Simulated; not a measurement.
# Na interstitial in Al₂O₃: how the atoms around it move

A Na interstitial in Al₂O₃, a crystal with space group R3̄c: neutral, in a supercell of 81 atoms whose total spin moment was set to 1 μB. The atoms were relaxed with PBEsol.

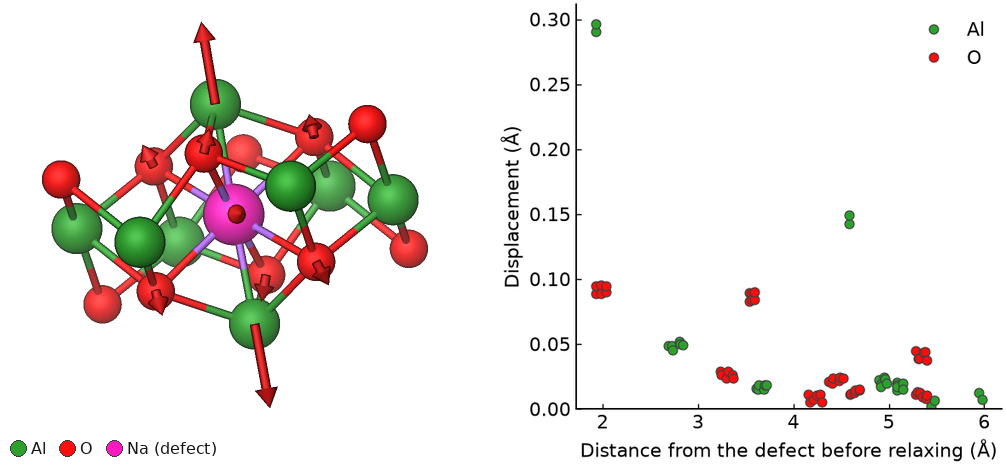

Left: the surroundings of the defect before relaxing, with arrows 5 times as long as the displacements. Right: how far each other atom moves.

The nearest neighbours of the Na atom are two Al and six O. Their distance from it grows from 1.97 to 2.08 Å on average. The largest displacement of another atom is 0.30 Å; beyond 4.8 Å, half the shortest distance between a defect and its periodic image, no atom moves by more than 0.05 Å.

Cost of the run (relaxation of atoms, PBEsol, spin-polarised, NaAl32O48, 81 atoms, k-mesh 1×1×1, cutoff 420 eV): 92 s of wall time on 4 threads of Arm Neoverse V1, shared host.
